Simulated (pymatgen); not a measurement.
# NiO₂ seen with X-rays and with neutrons

NiO₂ (space group C2/m, No. 12), with a = 4.875 Å, b = 2.814 Å, c = 4.802 Å and β = 109.6°. Both patterns were computed from this one structure by kinematic theory, for X-rays of 0.2066 Å and neutrons of 2.0775 Å (nuclear scattering alone). The axis Q = 4π sin θ/λ doesn’t depend on the wavelength, so lines of the same planes stand at the same place.

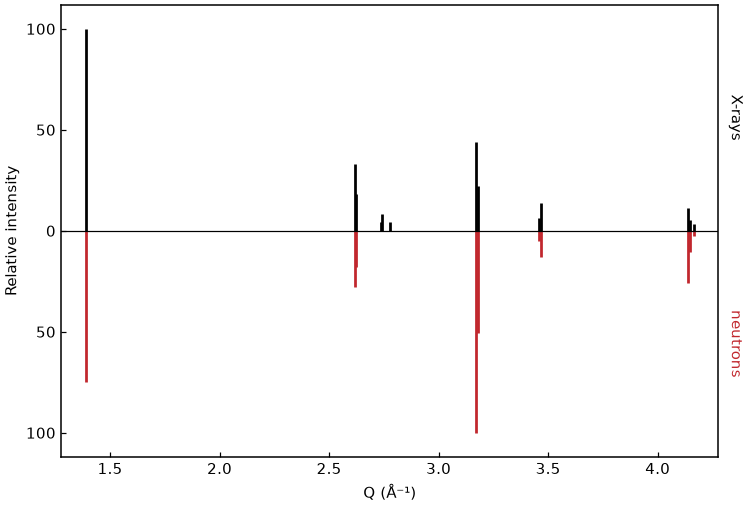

In the range that both cover, (001) (d = 4.525 Å) is the strongest line with X-rays and (111) (d = 1.982 Å) with neutrons. (111) goes from 44 % with X-rays to 100 % with neutrons. X-rays scatter from electrons, so Ni with 28 of them outweighs O with 8, and the atoms' scattering falls off towards high Q. Neutrons scatter from nuclei, without such a fall-off, and with scattering lengths that have nothing to do with the number of electrons: 10.3 fm for Ni and 5.8 fm for O. The X-ray pattern was computed with B factors of 0.3 to 0.4 Å², the neutron pattern with B factors of 1.1 to 1.3 Å². Both patterns are scaled to their strongest line in the range shown; lines under about 2 % are missing.

Run times and hardware (pymatgen, NiO2), all on 1 thread of Arm Neoverse V1, shared host:

| run | wall time |
| --- | --- |
| X-ray powder pattern | 1.5 s |
| neutron powder pattern | 1.5 s |
